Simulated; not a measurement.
# The substitutional impurity C_O in MgO (Fm-3m) at charge 0, part 2 of 2

One charge state (0) of a substitutional impurity in MgO (Fm-3m), run in a cell of 54 host atoms with 1 O taken out and 1 C put in.

Plane-wave PAW DFT, r2SCAN; relaxation and single points of a defect supercell.

So far. Step 2 (Relaxing the atoms, r2SCAN): After 80 cycles the residual stands at 0.50, against 0.96 at cycle 41 and a least value of 0.37. The cap of 80 cycles in the input ended the loop.

## 4. Single point on the relaxed structure

Level of this step: plane-wave PAW DFT, r2SCAN; single point of a neutral defect supercell on the structure relaxed with r2SCAN; PAW set soft_1.

Defect states can disperse in a cell of this size, so the energy is taken again at a 2×2×2 shifted mesh, on the relaxed structure. This run also reports how far each state near the gap is spread.

The sampling is now a 2×2×2 shifted mesh.

Input file q0.point/input.yaml:

```yaml
crystal:
  checkpoint: "../q0.relax_smeared.run"
  host: checkpoint
basis:
  ecutwfc: 500
  xc_grid: 2
hamiltonian:
  xc: r2scan
  pseudopotentials: { kind: paw, paw: { folder: soft_1 } }
kpoints:
  mp_grid: { grid: [2, 2, 2], shift: [0.5, 0.5, 0.5] }
scf:
  occupations: { method: fermi_dirac, width: 0.01 }
  max_iter: 80
output:
  forces: true
  eigenvalues: true
  charged_corrections:
    epsilon: 3.24
    static_epsilon: 10.37
    defect_position: [0.5, 0.5, 0.5]
  eigenstates: { localisation: true }
  populations: true
  band_densities: [{ bands: [v1, v1] }, { bands: [c1, c1] }]
  write_density: true
  write_potential: true
  volumetric_format: npy
checkpoint:
  read: "../q0.relax_smeared.run"
  write: "../q0.point.run"
  compress: false
  write_wavefunctions: false
  write_every: 100000
```

Run with:

```sh
dft run input.yaml --threads 4 --pin off --max-ram 15073MiB --backend cpu --events-out ev --progress --plain --runs-dir out
```

Numbers of over 12 decimals in the logs are rounded to 6 here.

The log of the run:

```text
[...]
crystal.checkpoint: the structure is that of <dir>, a `relax` run, at its step 7: its result, under r2scan at a charge of 0 e; 54 atoms read, 0 with a starting moment; crystal.structure_sha256 for this input is
[...]
Crystal: 54 atoms, lattice volume = 502.776 Å³
Basis set: ecut = 500 eV, 12675 PW (Γ), exchange–correlation on 144×144×144 points (8 copies of the dense FFT grid, shifted against one another)
Bands: 269, of which v1, the nominal top of the filled ones, is band 215 counted from 1 (214 counted from 0)
Symmetry: 1 space group operations
[...]
k-points: 4 of 8 (time reversal used)
[...]
Stability of the state it starts from, as read at its close in the unpolarized treatment: not read negative (Ritz values of 1 − χ₀K, real part plus size of imaginary part, from 1.0 to 1.1, by its mixing steps under no symmetry)
[...]
SCF iter  11: F=-67129.157170 eV  HF=-67129.157170 eV  |F-HF|=6.24e-9  |Δ(HF+E_count)|=   3.11e-8  Δρ=2.35e-6  dr2=1.91e-8  dr2_τ=1.07e-9  ethr=2.33e-11  ⟨swp⟩=6.0  Hψ=5675  notcnv=0
SCF 1 converged in 11 iterations: F = -67129.157170 eV  dr2 = 1.91e-8
[...]
SCF converged after 11 iterations
Free energy (F): -67129.157170 eV
[...]
Internal energy: -67129.144718 eV  (E = F + TS)
E sigma→0 (E₀):  -67129.150944 eV
Entropy (-TS):   -0.012452 eV (-0.231 meV/atom)
Fermi energy:    9.438288 eV
[...]
--- Forces (eV/Å), atoms counted from 1 ---
  atom   1  Mg    -0.00300785    -0.00047592    -0.00414488
  atom   2  O      0.00862643     0.00652612     0.00009860
  [... 13 atoms left out ...]
  atom  16  O     -0.00354082     0.00193112    -0.00551883
  [... 11 atoms left out ...]
  atom  28  C     -0.00000498     0.00673865     0.00156402
  atom  29  Mg     0.03030048     0.04723487    -0.02105533
  [... 2 atoms left out ...]
  atom  32  O     -0.00255020     0.00719023    -0.00391475
  atom  33  Mg     0.04049952    -0.01380598     0.04972230
  [... 1 atom left out ...]
  atom  35  Mg     0.02381647    -0.04999779    -0.03431286
  [... 8 atoms left out ...]
  atom  44  O      0.02006151     0.00018926    -0.01819605
  atom  45  Mg    -0.02422312     0.05455725     0.03420213
  [... 1 atom left out ...]
  atom  47  Mg    -0.04884907     0.00755937    -0.04884848
  [... 3 atoms left out ...]
  atom  51  Mg    -0.02798452    -0.04975342     0.00461835
  [... 3 atoms left out ...]
  max |Σ_I F_I| component: 4.48e-2 eV/Å
--- Band table (eV) ---
[...]
[... further k-points left out ...]
--- Löwdin populations: 54 sites ---
  site symbol       q [e]
     0     Mg      8.4329
     1      O      7.4240
  [... 13 atoms left out ...]
    15      O      7.3924
  [... 11 atoms left out ...]
    27      C      5.6438
    28     Mg      8.4455
  [... 2 atoms left out ...]
    31      O      7.3923
    32     Mg      8.4454
  [... 1 atom left out ...]
    34     Mg      8.4455
  [... 8 atoms left out ...]
    43      O      7.3955
    44     Mg      8.4456
  [... 1 atom left out ...]
    46     Mg      8.4454
  [... 3 atoms left out ...]
    50     Mg      8.4455
  [... 3 atoms left out ...]
  spilling = 0.008583 (of n_electrons = 430.000000)
--- Band densities, each state counted as filled ---
  window                                       electrons  max residual (eV)  cut levels
  bands: [v1, v1]                               2.000000             2.4e-6           0
  bands: [c1, c1]                               2.000000             2.0e-6           0
```

It took 82 s on 4 threads of Arm Neoverse V1, shared host; peak memory 3.4 GiB.

Under r2SCAN at a 2×2×2 shifted mesh the largest force component on this structure is 0.05 eV/Å.

From eigenstates.tsv, first k-point; energies on the run's zero. The participation number counts the atoms that a state is spread over, of 54; bands count from 0.

| spin | band | energy (eV) | occupation | participation | largest share on | share |
| --- | --- | --- | --- | --- | --- | --- |
| both | 208 | 7.199 | 2.00 | 29.5 | O2 | 0.05 |
| both | 209 | 7.277 | 2.00 | 24.3 | O2 | 0.07 |
| both | 210 | 7.278 | 2.00 | 24.1 | O2 | 0.07 |
| both | 211 | 7.530 | 2.00 | 26.9 | O8 | 0.05 |
| both | 212 | 7.532 | 2.00 | 26.8 | O4 | 0.05 |
| both | 213 | 9.380 | 1.99 | 2.7 | C28 | 0.60 |
| both | 214 | 9.510 | 0.00 | 2.8 | C28 | 0.59 |
| both | 215 | 9.517 | 0.00 | 2.8 | C28 | 0.59 |
| both | 216 | 13.984 | 0.00 | 52.8 | O14 | 0.02 |
| both | 217 | 15.856 | 0.00 | 52.6 | O2 | 0.02 |
| both | 218 | 16.465 | 0.00 | 50.9 | O2 | 0.03 |

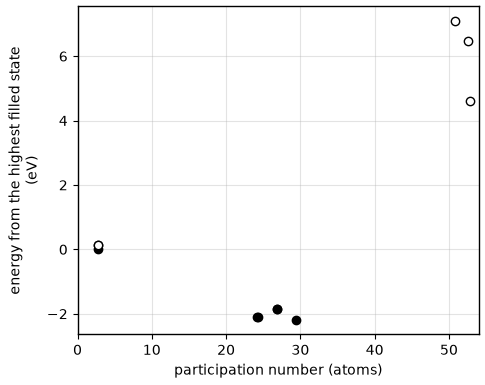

States next to the filling edge at the first k-point: energy against spread. Filled marks are occupied, open marks empty.

Löwdin populations of the atoms near the centre, and their excess over far atoms of the same element, which can also hold differences between inequivalent host sites (the log counts sites from 0):

```
atom  distance from the centre (Å)  electrons  excess
 C28                          0.01      5.644       -
Mg51                          2.15      8.446   0.010
Mg33                          2.16      8.445   0.010
Mg45                          2.16      8.446   0.010
Mg35                          2.16      8.445   0.010
Mg47                          2.17      8.445   0.010
Mg29                          2.17      8.446   0.010
 O32                          2.97      7.392  -0.033
```

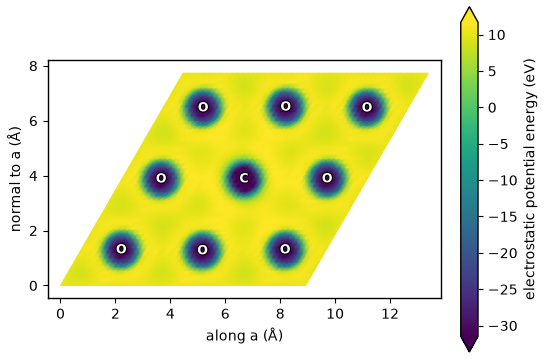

Electrostatic potential energy in the ac plane at fractional y = 0.500, through the centre, with atoms of O and C within 0.45 Å of it. With pseudopotentials it is smooth inside the atoms' cores, unlike the true potential.

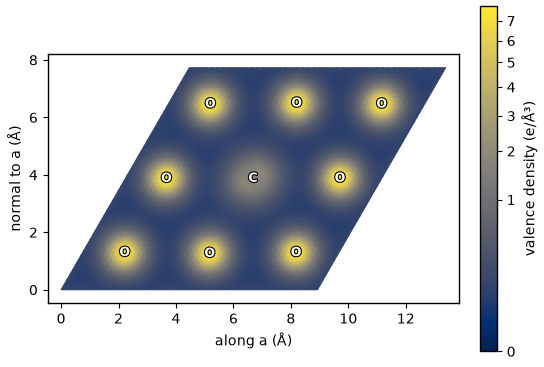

Valence density in the ac plane at fractional y = 0.500, through the centre, with atoms of O and C within 0.45 Å of it. It is the smooth field of the valence electrons, not physical close to the nuclei. The colour scale is stretched toward low values.

From the caveats of place-levels on the r2SCAN run of this state at a 2×2×2 shifted mesh, each cut to its opening words:

- charge 0: its alignment with the host at atomic sites is doubtful: the cell is too small to show whether the defect's potential has decayed: take a larger one

## 5. Summary of results

| Property | Result |
| --- | --- |
| charge | 0 |
| total moment | none, the run has no spin polarisation |
| energy over the lowest state of this charge, uncorrected | 1.13 eV |
| energy gained in the first finished relaxation of this state as set up | 1.03 eV, from the randomly displaced start |
| largest displacement from the ideal sites | 0.07 Å |
| neighbours of C28 | Mg 2.16, Mg 2.16, Mg 2.16, Mg 2.16, Mg 2.16, Mg 2.16 Å |
| move of C28 off its site | 0.00 Å |
| states at the filling edge | filled in part |

What this shows: At charge 0 the cell relaxes by 1.03 eV from its start (a figure that depends in part on that start) in its first finished relaxation; after the last one (r2SCAN) atoms stand up to 0.07 Å from the ideal sites. place-levels (r2SCAN) holds charge 0 at 2 μB (lowest) and 0 μB (1.13 eV over the lowest), and puts (+1/0) at 1.80 eV and (0/−1) at 3.06 eV above the valence top, with a gap of 5.68 eV. Another run of this charge, with another spin or start, lies 1.13 eV lower under r2SCAN at a 2×2×2 shifted mesh, so this is not the ground state. The energy fell by 1.028 eV from the randomly displaced start; against the sites as typed, Mg47 ends farthest off, by 0.07 Å, once the mean shift is taken out. Under r2SCAN at a 2×2×2 shifted mesh, some levels at the filling edge are filled in part, under a smearing of 0.01 eV. Fixed occupations did not converge here, and a width of 0.01 eV did. What this leaves open: the images are only 8.9 Å apart; r2SCAN makes the gap too small and tends to spread out bound carriers.

[Logs are printed without paths, hosts, clocks, repeated set-up lines and the standing remarks that a program may print on its own settings, such as how far it seeks lower states.]

[Hosts, paths, dates, database ids (printed as entryN), source tags and the programs' standing remarks are cut or masked in the printed files.]

[A defect's name tells the site on which it was built; relaxed atoms can leave that site.]

[For some hosts the program warned that the k-mesh of the response run may be too coarse for force constants and the static dielectric constant; such warnings are not shown here.]
